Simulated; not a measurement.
# C2H5AlO2S: one molecule under many settings, part 2 of 2

Gaussian basis; the settings change from run to run. Earlier steps stand in the parts before.

## 7. PBE/STO-3G

Set apart from the defaults: charge -1, multiplicity 2, D3(BJ) with three-body dispersion.

Input file in.yaml:

```yaml
crystal:
  periodic: [false, false, false]
  atoms:
    - {symbol: O, position_ang: [0.303763, -2.711676, -0.114581]}
    - {symbol: Al, position_ang: [0.079211, -1.044667, -0.060586]}
    - {symbol: C, position_ang: [0.365006, 0.321928, -1.408527]}
    - {symbol: S, position_ang: [0.703505, 1.681719, -0.251060]}
    - {symbol: C, position_ang: [-0.437296, 1.191076, 1.113870]}
    - {symbol: O, position_ang: [-0.478456, -0.184751, 1.313981]}
    - {symbol: H, position_ang: [0.190136, -3.306295, 0.624387]}
    - {symbol: H, position_ang: [-0.450198, 0.555154, -2.096483]}
    - {symbol: H, position_ang: [1.274431, 0.158081, -1.987973]}
    - {symbol: H, position_ang: [-0.046052, 1.707197, 1.995375]}
    - {symbol: H, position_ang: [-1.438652, 1.575435, 0.891996]}
basis:
  gaussian: {orbitals: STO-3G}
total_charge: -1
magnetization: {spin_polarized: true, initial_magnetization: 1}
hamiltonian: {xc: {name: PBE}, dispersion: d3bjatm}
output: {forces: true}
```

Run with:

```sh
$ dft run in.yaml --threads 4 --pin off --events-out ev --progress --plain --max-ram 10444MiB
```

Log (excerpt; [...] marks lines left out):

```text
Functional definition: PBE
  name "PBE"
  cite "Perdew, Burke & Ernzerhof, Phys. Rev. Lett. 77, 3865 (1996) doi:10.1103/PhysRevLett.77.3865"
  parent pbe
[...]
555 factors; integrals over basis functions are off by at most 5.1e-5 eV
[...]
mean field -23377.61433765 eV, -859.1114809927 hartree, gradient 3.5e-5 eV, S^2 0.753380; 5 other end points of the search recorded, 0 dependent functions left out
[...]
reference -23377.61436136 eV, -859.1114818637 hartree; 32, 31 occupied and 11, 12 virtual orbitals, 555 factors
Total energy: -23377.88154462 eV, -859.1213006674 hartree
Atom 0 at     0.303763    -2.711676    -0.114581 Å, force     1.095390    -0.585370    -4.290185 eV/Å
Atom 1 at     0.079211    -1.044667    -0.060586 Å, force    -0.242084     1.257100    -1.538093 eV/Å
Atom 2 at     0.365006     0.321928    -1.408527 Å, force    -0.201784    -1.838822     1.606969 eV/Å
Atom 3 at     0.703505     1.681719    -0.251060 Å, force     2.746780     3.333781    -2.284608 eV/Å
Atom 4 at    -0.437296     1.191076     1.113870 Å, force    -0.776997    -2.150992     0.264728 eV/Å
Atom 5 at    -0.478456    -0.184751     1.313981 Å, force    -0.793157    -0.812485     2.980056 eV/Å
Atom 6 at     0.190136    -3.306295     0.624387 Å, force    -0.592103    -1.544780     3.614960 eV/Å
Atom 7 at    -0.450198     0.555154    -2.096483 Å, force    -0.518157     0.517839    -0.761203 eV/Å
Atom 8 at     1.274431     0.158081    -1.987973 Å, force     0.417548    -0.002249    -0.535473 eV/Å
Atom 9 at    -0.046052     1.707197     1.995375 Å, force     0.116852     0.899016     1.130895 eV/Å
Atom 10 at    -1.438652     1.575435     0.891996 Å, force    -1.252288     0.926963    -0.188046 eV/Å
Dipole moment:    -0.021316    -0.030026     0.120576 e Å
```

It took 1.9 s on 4 threads of Arm Neoverse V1, shared host.

Largest force 4.887 eV/Å, ⟨S²⟩ 0.753.

## 8. SPW92/cc-pVTZ

Set apart from the defaults: relativity set to none.

in.yaml: that of step 7 with these lines changed.

```diff
@@ -15,6 +15,4 @@
 basis:
-  gaussian: {orbitals: STO-3G}
-total_charge: -1
-magnetization: {spin_polarized: true, initial_magnetization: 1}
-hamiltonian: {xc: {name: PBE}, dispersion: d3bjatm}
+  gaussian: {orbitals: cc-pVTZ}
+hamiltonian: {xc: {name: SPW92}, pseudopotentials: {relativity: none}}
 output: {forces: true}
```

Launched as before.

Log (excerpt; [...] marks lines left out):

```text
Functional definition: SPW92
  name "SPW92"
  cite "Dirac, Proc. Camb. Phil. Soc. 26, 376 (1930) doi:10.1017/S0305004100016108"
  cite "Slater, Phys. Rev. 81, 385 (1951) doi:10.1103/PhysRev.81.385"
  cite "Perdew & Wang, Phys. Rev. B 45, 13244 (1992) doi:10.1103/PhysRevB.45.13244"
[...]
1503 factors; their error is unknown
[...]
mean field -23573.02776860 eV, -866.2927921238 hartree, gradient 1.4e-5 eV, S^2 0.000000; 0 other end points of the search recorded, 0 dependent functions left out
[...]
reference -23573.02781209 eV, -866.2927937223 hartree; 31, 31 occupied and 227, 227 virtual orbitals, 1503 factors
Total energy: -23573.02781209 eV, -866.2927937223 hartree
Atom 0 at     0.303763    -2.711676    -0.114581 Å, force     0.077668     0.280683    -0.481982 eV/Å
Atom 1 at     0.079211    -1.044667    -0.060586 Å, force     0.090148     0.059053    -0.200515 eV/Å
Atom 2 at     0.365006     0.321928    -1.408527 Å, force    -0.061980     0.023498     0.386014 eV/Å
Atom 3 at     0.703505     1.681719    -0.251060 Å, force     0.041306    -0.006459    -0.020484 eV/Å
Atom 4 at    -0.437296     1.191076     1.113870 Å, force     0.131249    -0.482775    -0.139884 eV/Å
Atom 5 at    -0.478456    -0.184751     1.313981 Å, force    -0.069940     0.256921     0.131874 eV/Å
Atom 6 at     0.190136    -3.306295     0.624387 Å, force    -0.071397    -0.398356     0.483184 eV/Å
Atom 7 at    -0.450198     0.555154    -2.096483 Å, force    -0.227608     0.040337    -0.188386 eV/Å
Atom 8 at     1.274431     0.158081    -1.987973 Å, force     0.243001    -0.060519    -0.124872 eV/Å
Atom 9 at    -0.046052     1.707197     1.995375 Å, force     0.146687     0.175139     0.240917 eV/Å
Atom 10 at    -1.438652     1.575435     0.891996 Å, force    -0.299135     0.112479    -0.085866 eV/Å
Dipole moment:    -0.160655    -0.239378     0.024225 e Å
```

It took 1.9 s on 4 threads of Arm Neoverse V1, shared host.

Largest force 0.630 eV/Å, dipole 1.39 D.

## 9. HF/cc-pVTZ

in.yaml: that of step 8 with these lines changed.

```diff
@@ -16,3 +16,3 @@
   gaussian: {orbitals: cc-pVTZ}
-hamiltonian: {xc: {name: SPW92}, pseudopotentials: {relativity: none}}
+hamiltonian: {xc: {name: HF}}
 output: {forces: true}
```

Same command.

Log (excerpt; [...] marks lines left out):

```text
Functional definition: HF
  name "HF"
  cite "Fock, Z. Phys. 61, 126 (1930) doi:10.1007/BF01340294"
  parent pbe
[...]
1867 factors; their error is unknown
[...]
mean field -23620.53961519 eV, -868.0388202814 hartree, gradient 2.2e-5 eV, S^2 0.000000; 0 other end points of the search recorded, 0 dependent functions left out
[...]
reference -23620.53961519 eV, -868.0388202814 hartree; 31, 31 occupied and 227, 227 virtual orbitals, 1867 factors
Total energy: -23620.53961519 eV, -868.0388202814 hartree
Atom 0 at     0.303763    -2.711676    -0.114581 Å, force    -0.167901    -0.392989     0.884522 eV/Å
Atom 1 at     0.079211    -1.044667    -0.060586 Å, force    -0.175322    -0.386984     0.263096 eV/Å
Atom 2 at     0.365006     0.321928    -1.408527 Å, force     0.106161    -0.141997    -0.577192 eV/Å
Atom 3 at     0.703505     1.681719    -0.251060 Å, force    -0.046418     0.202455     0.136243 eV/Å
Atom 4 at    -0.437296     1.191076     1.113870 Å, force    -0.228569     0.257146     0.422364 eV/Å
Atom 5 at    -0.478456    -0.184751     1.313981 Å, force     0.226015     0.246283    -0.457560 eV/Å
Atom 6 at     0.190136    -3.306295     0.624387 Å, force     0.133779     0.609673    -0.836302 eV/Å
Atom 7 at    -0.450198     0.555154    -2.096483 Å, force     0.284711    -0.049260     0.242588 eV/Å
Atom 8 at     1.274431     0.158081    -1.987973 Å, force    -0.312394     0.073855     0.122881 eV/Å
Atom 9 at    -0.046052     1.707197     1.995375 Å, force    -0.228207    -0.246866    -0.312516 eV/Å
Atom 10 at    -1.438652     1.575435     0.891996 Å, force     0.408146    -0.171317     0.111875 eV/Å
Dipole moment:    -0.171373    -0.259137     0.014174 e Å
```

It took 3.9 s on 4 threads of Arm Neoverse V1, shared host; peak memory 0.88 GiB.

Largest force 1.044 eV/Å, dipole 1.49 D.

## 10. B2GP-PLYP/aug-pcseg-2

Set apart from the defaults: atoms shaken by 0.08 Å, a grid of angular degree 47, high accuracy.

Input file in.yaml:

```yaml
crystal:
  periodic: [false, false, false]
  atoms:
    - {symbol: O, position_ang: [0.508565, -2.728804, -0.078332]}
    - {symbol: Al, position_ang: [0.085046, -1.118579, -0.046814]}
    - {symbol: C, position_ang: [0.380287, 0.345298, -1.422063]}
    - {symbol: S, position_ang: [0.691970, 1.725338, -0.234949]}
    - {symbol: C, position_ang: [-0.358880, 1.162310, 1.203885]}
    - {symbol: O, position_ang: [-0.414656, -0.141508, 1.358924]}
    - {symbol: H, position_ang: [0.297862, -3.297483, 0.710577]}
    - {symbol: H, position_ang: [-0.600822, 0.646534, -2.156050]}
    - {symbol: H, position_ang: [1.319029, 0.141682, -1.918627]}
    - {symbol: H, position_ang: [-0.048215, 1.712552, 1.957193]}
    - {symbol: H, position_ang: [-1.468678, 1.590413, 0.750476]}
basis:
  gaussian: {orbitals: aug-pcseg-2, final_grid: {core_spheres: 20, valence_spheres: 16, degree: 47}}
hamiltonian: {xc: {name: B2GP-PLYP}}
accuracy: high
output: {forces: true}
```

The command is unchanged.

Log (excerpt; [...] marks lines left out):

```text
Functional definition: B2GP-PLYP
  name "B2GP-PLYP"
  cite "Karton, Tarnopolsky, Lamère, Schatz & Martin, J. Phys. Chem. A 112, 12868 (2008) doi:10.1021/jp801805p"
  cite "Becke, Phys. Rev. A 38, 3098 (1988) doi:10.1103/PhysRevA.38.3098"
  cite "Lee, Yang & Parr, Phys. Rev. B 37, 785 (1988) doi:10.1103/PhysRevB.37.785"
[...]
6171 factors; integrals over basis functions are off by at most 3.7e-9 eV
[...]
mean field -23659.99162482 eV, -869.4886548937 hartree, gradient 5.0e-8 eV, S^2 0.000000; 0 other end points of the search recorded, 0 dependent functions left out
14 core orbitals not correlated: weight in the atoms' cores, before any rotation towards them, 1.000 or more for the frozen orbitals, at most 0.000 for the correlated occupied ones
reference -23659.99165048 eV, -869.4886558367 hartree; 17, 17 occupied and 368, 368 virtual orbitals, 6171 factors
[...]
Atom 1 at     0.085046    -1.118579    -0.046814 Å, force    -0.086206     2.563834     0.089460 eV/Å
Atom 2 at     0.380287     0.345298    -1.422063 Å, force    -3.052958     0.453862    -0.201858 eV/Å
Atom 3 at     0.691970     1.725338    -0.234949 Å, force     0.720404    -0.387771    -0.362485 eV/Å
Atom 4 at    -0.358880     1.162310     1.203885 Å, force    -4.898522     1.055877    -6.621065 eV/Å
Atom 5 at    -0.414656    -0.141508     1.358924 Å, force     0.526981    -3.428356    -0.078282 eV/Å
Atom 6 at     0.297862    -3.297483     0.710577 Å, force     0.521016     0.879467    -1.533738 eV/Å
Atom 7 at    -0.600822     0.646534    -2.156050 Å, force     3.106599    -1.078504     1.797527 eV/Å
Atom 8 at     1.319029     0.141682    -1.918627 Å, force    -0.217779     0.208774    -0.564888 eV/Å
Atom 9 at    -0.048215     1.712552     1.957193 Å, force     1.338959     2.373052     3.845950 eV/Å
Atom 10 at    -1.468678     1.590413     0.750476 Å, force     2.610512    -0.951340     1.900385 eV/Å
Dipole moment:    -0.234918    -0.474546     0.064101 e Å
```

Run time: 3.2 min. Hardware: 4 threads of Arm Neoverse V1, shared host; peak memory 6 GiB.

Largest force 8.304 eV/Å, dipole 2.56 D.

## 11. All runs side by side

```tsv
level	charge	multiplicity	geometry	functions	energy (eV)	time
SVWN5/pcseg-2	1	2	relaxed	258	-23565.494	22 s
B3LYP/6-31G	1	2	relaxed	72	-23672.091	4.9 s
B2PLYP/def2-SVPD	0	1	shaken	177	-23654.428	40 s
PBE0-DH/def2-mTZVP	0	1	relaxed	145	-23671.291	5.5 s
wB97X-V/aug-cc-pVTZ	0	1	relaxed	399	-23683.208	28 s
PBE/STO-3G	-1	2	relaxed	43	-23377.882	1.9 s
SPW92/cc-pVTZ	0	1	relaxed	258	-23573.028	1.9 s
HF/cc-pVTZ	0	1	relaxed	258	-23620.540	3.9 s
B2GP-PLYP/aug-pcseg-2	0	1	shaken	399	-23671.984	3.2 min
```

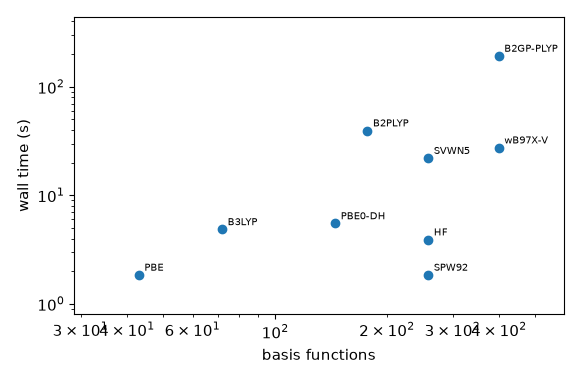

Wall time against the number of basis functions (shared host).

## 12. Results

The summary covers parts 1 to 2.

| quantity | value |
| --- | --- |
| runs | 9 |
| quickest | PBE/STO-3G, 1.9 s |
| slowest | B2GP-PLYP/aug-pcseg-2, 3.2 min |
| spread of total energies, same state and geometry | 110.2 eV |
| dipole, same state and geometry | 1.38 to 1.49 D |

What this shows: B2GP-PLYP/aug-pcseg-2 took 104 times as long as PBE/STO-3G. The jobs differ in tasks and options as well as level. The totals spread over 110 eV; they can't be compared across methods or bases. At the PBE0-D4/def2-TZVP geometry and in the same state, runs without warnings or point charges leave forces up to 1.04 eV/Å (HF/cc-pVTZ), against 9.0 eV/Å where the atoms were moved. At that geometry and state the dipole changes by 8 % between the lowest and highest value.
